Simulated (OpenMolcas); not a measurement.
# A workflow on GeSiH3ClO (SMILES [SiH3][O][Ge][Cl]), part 3 of 3

OpenMolcas 26.06. The steps go on from the part before.

**6. An energy scan at MC-PDFT[tPBE](2,2)/ANO-R1 (sfX2C, RICD fitting) (run 5)**

step5.inp

```
* ClGeH3OSi MC-PDFT
>>> COPY $CurrDir/step2.RasOrb $Project.RasOrb
>>> ForEach K in (1, 2, 3, 4, 5, 6, 7, 8, 9)

&gateway
 coord = $CurrDir/point$K.xyz
 basis = ANO-R1
 group = NoSym
 ricd

&seward

&rasscf
 fileorb = $Project.RasOrb
 spin = 1
 nactel = 2 0 0
 inactive = 36
 ras2 = 2
 orblisting = Nothing
 orbappear = Compact

&mcpdft
 ksdft = T:PBE
>>> EndDo
```

The run is started by

```bash
export MOLCAS_MEM=1860
pymolcas step5.inp > step5.log
```

Standard output:

```text
--- Start Module: gateway ---

                                              &GATEWAY

                       available to each process: 1.9 GB of memory, 1 thread

++    Symmetry information:
      ---------------------

                    Character Table for C1

                             E
                    a        1  x, y, xy, Rz, z, xz, Ry, yz, Rx, I
--

++    Basis set information:
      ----------------------

      Basis set label: SI.ANO-R...4S3P1D.

      Electronic valence basis set:
      ------------------
      Associated Effective Charge  14.000000 au
      Associated Actual Charge     14.000000 au
      Nuclear Model: Finite nucleus - Gaussian distribution
        Gaussian exponent, Xi/bohr**(-2):  4.34677E+08

      Shell  nPrim  nBasis  Cartesian Spherical Contaminant
         s      16       4        X
         p      11       3        X
         d       7       1                 X

      Basis set label: O.ANO-R...3S2P1D.

      Electronic valence basis set:
      ------------------
      Associated Effective Charge   8.000000 au
      Associated Actual Charge      8.000000 au
      Nuclear Model: Finite nucleus - Gaussian distribution
        Gaussian exponent, Xi/bohr**(-2):  5.86314E+08

      Shell  nPrim  nBasis  Cartesian Spherical Contaminant
         s      13       3        X
         p       8       2        X
         d       4       1                 X

      Basis set label: GE.ANO-R...5S4P3D1F.

      Electronic valence basis set:
      ------------------
      Associated Effective Charge  32.000000 au
      Associated Actual Charge     32.000000 au
      Nuclear Model: Finite nucleus - Gaussian distribution
        Gaussian exponent, Xi/bohr**(-2):  2.52356E+08

      Shell  nPrim  nBasis  Cartesian Spherical Contaminant
         s      20       5        X
         p      15       4        X
         d       9       3                 X
         f       6       1                 X

      Basis set label: CL.ANO-R...4S3P1D.

      Electronic valence basis set:
      ------------------
      Associated Effective Charge  17.000000 au
      Associated Actual Charge     17.000000 au
      Nuclear Model: Finite nucleus - Gaussian distribution
        Gaussian exponent, Xi/bohr**(-2):  3.84638E+08

      Shell  nPrim  nBasis  Cartesian Spherical Contaminant
         s      17       4        X
         p      11       3        X
         d       7       1                 X

      Basis set label: H.ANO-R...2S1P.

      Electronic valence basis set:
      ------------------
      Associated Effective Charge   1.000000 au
      Associated Actual Charge      1.000000 au
      Nuclear Model: Finite nucleus - Gaussian distribution
        Gaussian exponent, Xi/bohr**(-2):  2.12482E+09

      Shell  nPrim  nBasis  Cartesian Spherical Contaminant
         s       7       2        X
         p       4       1        X
--

++    Molecular structure info:
      -------------------------

                    ************************************************
                    **** Cartesian Coordinates / bohr, angstrom ****
                    ************************************************

     Center  Label                x              y              z                     x              y              z
        1      SI1              0.464362       1.327404      -1.406506              0.245730       0.702432      -0.744291
        2      O2               0.936983      -1.740944      -1.027805              0.495830      -0.921268      -0.543891
        3      GE3              0.260650      -4.115196       1.222292              0.137930      -2.177668       0.646809
        4      CL4             -1.758333      -1.808218       4.058204             -0.930470      -0.956868       2.147509
        5      H5               1.504033       1.975520      -3.611834              0.795900       1.045400      -1.911300
        6      H6              -2.281977       1.896023      -1.461497             -1.207570       1.003332      -0.773391
        7      H7               1.685692       2.770399       0.665768              0.892030       1.466032       0.352309

                    ***************************************
                    *    InterNuclear Distances / bohr    *
                    ***************************************

               1 SI1           2 O2            3 GE3           4 CL4           5 H5            6 H6
    1 SI1      0.000000
    2 O2       3.127546        0.000000
    3 GE3      6.047642        3.340275        0.000000
    4 CL4      6.680985        5.756452        4.176223        0.000000
    5 H5       2.522784        4.561891        7.874744        9.153643        0.000000
    6 H6       2.805125        4.876199        7.057083        6.668036        4.354783        0.000000
    7 H7       2.805031        4.876574        7.053502        6.658354        4.354619        4.586086

               7 H7
    7 H7       0.000000

                    *******************************************
                    *    InterNuclear Distances / angstrom    *
                    *******************************************

[... 161 lines left out ...]
      Convergence after 10 iterations
[... 12 lines left out ...]
      conf/sym  11     Coeff  Weight
[... 14 lines left out ...]
      RASSCF energy for state  1                  -2924.42857060
[... 42 lines left out ...]
      Dipole Moment (debye):
[... 129 lines left out ...]
      Wave function energy weight                0.00
[... 279 lines left out ...]
      Nuclear repulsion energy =  416.55025898
[... 90 lines left out ...]
      printout of CI-coefficients larger than  0.05 for root  1
[... 9 lines left out ...]
      *                                                    Final results                                                     *
[... 19 lines left out ...]
::    RASSCF root number  1 Total energy:  -2924.43893515
[... 103 lines left out ...]
      Spin density orbitals for root   1 are written to the SPDORB.1 file
[... 117 lines left out ...]
      Total MCPDFT energy for state   1                                 -2927.06144736
[... 295 lines left out ...]
      Convergence after 10 iterations
[... 12 lines left out ...]
      conf/sym  11     Coeff  Weight
[... 14 lines left out ...]
      RASSCF energy for state  1                  -2924.43396597
[... 42 lines left out ...]
      Dipole Moment (debye):
[... 129 lines left out ...]
      Wave function energy weight                0.00
[... 277 lines left out ...]
      Nuclear repulsion energy =  414.93818944
[... 90 lines left out ...]
      printout of CI-coefficients larger than  0.05 for root  1
[... 9 lines left out ...]
      *                                                    Final results                                                     *
[... 19 lines left out ...]
::    RASSCF root number  1 Total energy:  -2924.41355882
[... 102 lines left out ...]
      Spin density orbitals for root   1 are written to the SPDORB.1 file
[... 117 lines left out ...]
      Total MCPDFT energy for state   1                                 -2927.03576520
[... 295 lines left out ...]
      Convergence after 10 iterations
[... 12 lines left out ...]
      conf/sym  11     Coeff  Weight
[... 14 lines left out ...]
      RASSCF energy for state  1                  -2924.38043326
[... 42 lines left out ...]
      Dipole Moment (debye):
[... 128 lines left out ...]
      Wave function energy weight                0.00
[... 277 lines left out ...]
      Nuclear repulsion energy =  412.96812680
[... 90 lines left out ...]
      printout of CI-coefficients larger than  0.05 for root  1
[... 9 lines left out ...]
      *                                                    Final results                                                     *
[... 19 lines left out ...]
::    RASSCF root number  1 Total energy:  -2924.34482003
[... 102 lines left out ...]
      Spin density orbitals for root   1 are written to the SPDORB.1 file
[... 117 lines left out ...]
      Total MCPDFT energy for state   1                                 -2926.96320147
[... 295 lines left out ...]
      Convergence after  9 iterations
[... 12 lines left out ...]
      conf/sym  11     Coeff  Weight
[... 14 lines left out ...]
      RASSCF energy for state  1                  -2924.31713508
[... 42 lines left out ...]
      Dipole Moment (debye):
[... 128 lines left out ...]
      Wave function energy weight                0.00
[... 277 lines left out ...]
      Nuclear repulsion energy =  411.04970288
[... 90 lines left out ...]
      printout of CI-coefficients larger than  0.05 for root  1
[... 9 lines left out ...]
      *                                                    Final results                                                     *
[... 19 lines left out ...]
::    RASSCF root number  1 Total energy:  -2924.30159501
[... 102 lines left out ...]
      Spin density orbitals for root   1 are written to the SPDORB.1 file
[... 117 lines left out ...]
      Total MCPDFT energy for state   1                                 -2926.91198872
[... 295 lines left out ...]
      Convergence after  9 iterations
[... 12 lines left out ...]
      conf/sym  11     Coeff  Weight
[... 14 lines left out ...]
      RASSCF energy for state  1                  -2924.29662728
[... 42 lines left out ...]
      Dipole Moment (debye):
[... 45 lines left out ...]
      NBO located      1.010 non-bonded electrons on atom O2
      NBO located      0.998 non-bonded electrons on atom GE3
      NBO located      1.001 non-bonded electrons on atom GE3
      NBO located      0.999 non-bonded electrons on atom GE3
      NBO located      0.999 non-bonded electrons on atom GE3
      NBO located      0.999 non-bonded electrons on atom GE3
      NBO located      0.999 non-bonded electrons on atom GE3
      NBO located      0.999 non-bonded electrons on atom GE3
      NBO located      1.000 non-bonded electrons on atom GE3
      NBO located      1.000 non-bonded electrons on atom GE3
      NBO located      1.000 non-bonded electrons on atom GE3
      NBO located      1.000 non-bonded electrons on atom GE3
      NBO located      1.000 non-bonded electrons on atom GE3
      NBO located      1.000 non-bonded electrons on atom GE3
      NBO located      1.000 non-bonded electrons on atom GE3
      NBO located      0.999 non-bonded electrons on atom CL4
      NBO located      1.000 non-bonded electrons on atom CL4
      NBO located      1.000 non-bonded electrons on atom CL4
      NBO located      1.000 non-bonded electrons on atom CL4
      NBO located      1.000 non-bonded electrons on atom CL4
      The remaining    9.663 electrons are to be considered as diffuse
--

--

      Average orbitals are written to the RASORB file
      Natural orbitals for root   1 are written to the RASORB.1 file
      Spin density orbitals for root   1 are written to the SPDORB.1 file

--- Stop Module: rasscf /rc=_RC_ALL_IS_WELL_ ---
--- Module rasscf spent 3 seconds ---

--- Start Module: mcpdft ---

                                              &MCPDFT

                       available to each process: 1.9 GB of memory, 1 thread

 ###############################################################################
 ###    WARNING: Deprecation warning: KSDF should be replaced                ###
 ###    with FUNC keyword                                                    ###
 ###############################################################################

++    Wave function specifications:
      -----------------------------

      Number of closed shell electrons          72
      Number of electrons in active shells       2
      Max number of holes in RAS1 space          0
      Max nr of electrons in RAS3 space          0
      Number of inactive orbitals               36
      Number of active orbitals                  2
      Number of secondary orbitals              66
      Spin quantum number                      0.0
      State symmetry                             1
      Number of CSFs                             3
      Number of RASSCF root(s) available         1
--

++    Orbital specifications:
      -----------------------

      Symmetry species                           1
                                                 a
      Frozen orbitals                            0
      Inactive orbitals                         36
      Active orbitals                            2
      RAS1 orbitals                              0
      RAS2 orbitals                              2
      RAS3 orbitals                              0
      Secondary orbitals                        66
      Deleted orbitals                           0
      Number of basis functions                104
--

++    MCPDFT specifications:
      ----------------------

      Cholesky decomposition                     On
      Type of calculation                        MC-PDFT
      On-Top Functional                          T:PBE
      Exchange scaling factor                    1.00
      Correlation scaling factor                 1.00
      Wave function energy weight                0.00
--

      Numerical integration parameters
      --------------------------------
      Radial quadrature type:                         MHL
      Size of radial grid:                            75
      Lebedev angular grid:                           29
      Angular grid pruned with the crowding factor:  3.00E+00
                                 and fading factor:  6.00E+00
      Screening threshold for integral computation:   1.00E-11
      Radial quadrature accuracy:                     1.00E-25
      Maximum batch size:                             128
      AO values are stored on disk

++    DFT functional specifications:
      ------------------------------
      Using Libxc version: 6.2.2
      Please cite the following reference:
      S. Lehtola, C. Steigemann, M. J.T. Oliveira, and M. A.L. Marques.,  SoftwareX 7, 1–5 (2018) doi:10.1016/j.softx.2017.11.002

      * Perdew, Burke & Ernzerhof
        - J. P. Perdew, K. Burke, and M. Ernzerhof.,  Phys. Rev. Lett. 77, 3865 (1996) doi:10.1103/PhysRevLett.77.3865
        - J. P. Perdew, K. Burke, and M. Ernzerhof.,  Phys. Rev. Lett. 78, 1396 (1997) doi:10.1103/PhysRevLett.78.1396
      * Perdew, Burke & Ernzerhof
        - J. P. Perdew, K. Burke, and M. Ernzerhof.,  Phys. Rev. Lett. 77, 3865 (1996) doi:10.1103/PhysRevLett.77.3865
        - J. P. Perdew, K. Burke, and M. Ernzerhof.,  Phys. Rev. Lett. 78, 1396 (1997) doi:10.1103/PhysRevLett.78.1396
--
   File JOBOLD not found -- use JOBIPH.
      The MO-coefficients are taken from the file:
      JOBIPH
 Reference MC-SCF energies taken from JOBIPH

++    MC-PDFT RESULTS, STATE 0001
      ---------------------------

      MCSCF reference energy                                            -2924.29662728

      Integrated total density:                                                 74.000
      Integrated alpha density before functional transformation:                37.000
      Integrated  beta density before functional transformation:                37.000
      Integrated alpha density  after functional transformation:                37.977
      Integrated  beta density  after functional transformation:                36.023
      Integrated alpha tau     before functional transformation:                 0.000
      Integrated  beta tau     before functional transformation:                 0.000
      Integrated alpha tau      after functional transformation:                 0.000
      Integrated  beta tau      after functional transformation:                 0.000
      NOTE:
      Densities after transformation are intermediate quantities
      and should not be interpreted as real spin densities

      Exchange energy scaling factor                                          1.000000
      Correlation energy scaling factor                                       1.000000

      Integrated alpha exchange energy                                      -68.202775
      Integrated beta  exchange energy                                      -67.542757
      Integrated  correlation   energy                                       -3.048270

      Nuclear Repulsion energy                                            409.96327280
      CASSCF contribution energy                                        -2788.11277459
      On-top energy                                                      -138.79380281

      Total MCPDFT energy for state   1                                 -2926.90657741
--

::    MCPDFT root number  1 Total energy:  -2926.90657741

--- Stop Module: mcpdft /rc=_RC_ALL_IS_WELL_ ---
--- Module mcpdft spent 1 second ---

>>> END FOREACH

.##################.
.# Happy landing! #.
.##################.

    Timing: Wall=95.23 User=88.61 System=6.47
```

It took 96 s on 1 thread of Intel Xeon 6975P-C (Granite Rapids), shared host; peak memory 0.16 GiB.

The scan, from its lowest point:

```csv
H5–Si1 (Å),energy (kJ/mol)
1.335,26.7
1.484,0.0
1.632,13.2
1.855,67.4
2.152,157.4
2.522,257.9
2.968,341.8
3.561,392.4
4.451,406.6
```

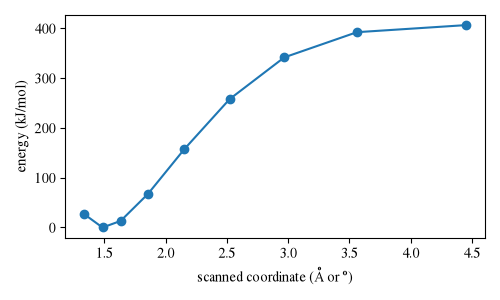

Energy along the scan.

**7. Results**

The summary covers parts 1 to 3.

| quantity | value |
| --- | --- |
| run 1, HF/ANO-R0: total energy | -2923.81250 Eh |
| run 1, HF/ANO-R0: dipole moment | 2.67 D |
| run 1, HF/ANO-R0: HOMO energy | -10.05 eV |
| run 1, HF/ANO-R0: LUMO energy | 0.50 eV |
| run 1, HF/ANO-R0: HOMO–LUMO gap | 10.55 eV |
| run 2, CASSCF(2,2)/ANO-R1: total energy | -2924.43893 Eh |
| run 2, CASSCF(2,2)/ANO-R1: dipole moment (CASSCF density) | 1.64 D |
| run 3, CASPT2(2,2)/ANO-R1: lowest energy of the scan | -2925.31200 Eh |
| run 4, SC-NEVPT2(2,2)/ANO-R1: lowest energy of the scan | -2925.30756 Eh |
| run 5, MC-PDFT[tPBE](2,2)/ANO-R1: lowest energy of the scan | -2927.06145 Eh |

**Reading.** Mulliken charges (run 2, CASSCF(2,2)/ANO-R1) run from -0.66 on O2 to +0.73 on Ge3.
